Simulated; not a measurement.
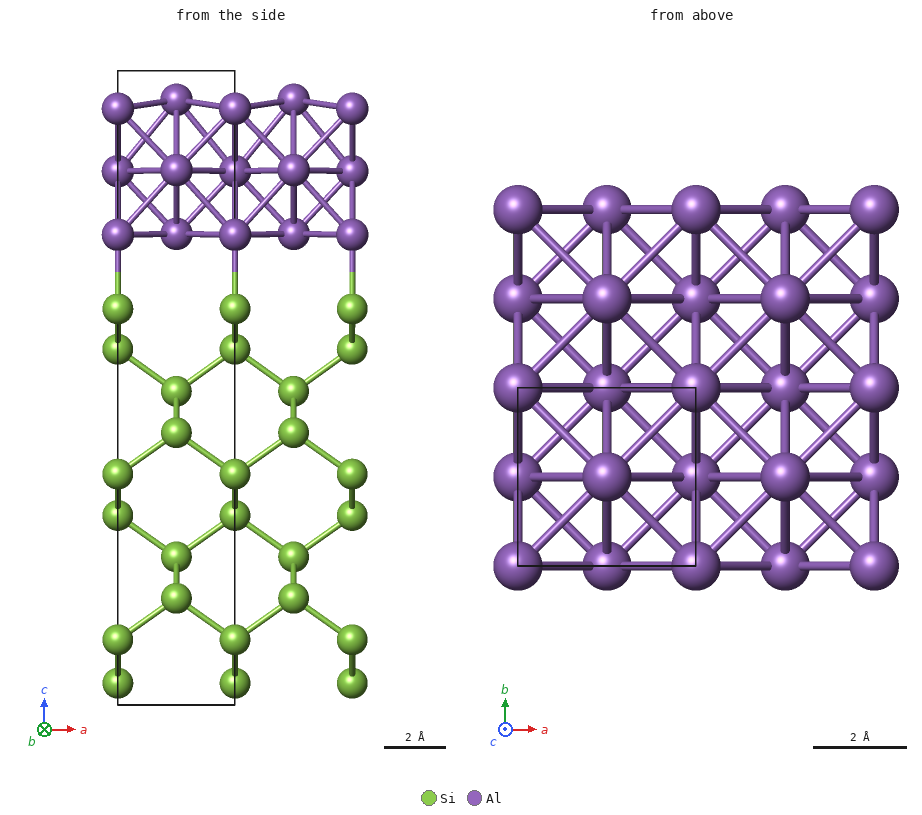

A ball-and-stick picture of a periodic stack of two materials, seen from the side and from above; the box is the simulation cell in a reduced setting, and 2×2 cells are drawn in the plane (a layer on the cell's face shows at both ends).

**Name the layers and the planes on which they meet.**

Si (1 0 0) (Fd-3m, 10 atoms) and Al (1 0 0) (Fm-3m, 6 atoms).

**Give the in-plane cell and the period of the stack.**

The in-plane vectors are 3.87 and 3.87 Å long, those of Si, to which Al is strained; the stack repeats after 20.9 Å.

The atoms and the stacking vector were relaxed with the program, DFT PBE, scalar-relativistic, plane waves, PAW, the in-plane cell held. The two parents, named as they started, are listed structures, not always the stable forms, and thin layers can change their stacking on relaxation.

The PBE cell relaxation behind this (16 atoms in its input) took 3.5 min (wall time) on 4 threads of Arm Neoverse V2, with a peak memory of 0.97 GiB. The host was shared, so the time is rough. The program was a development build.
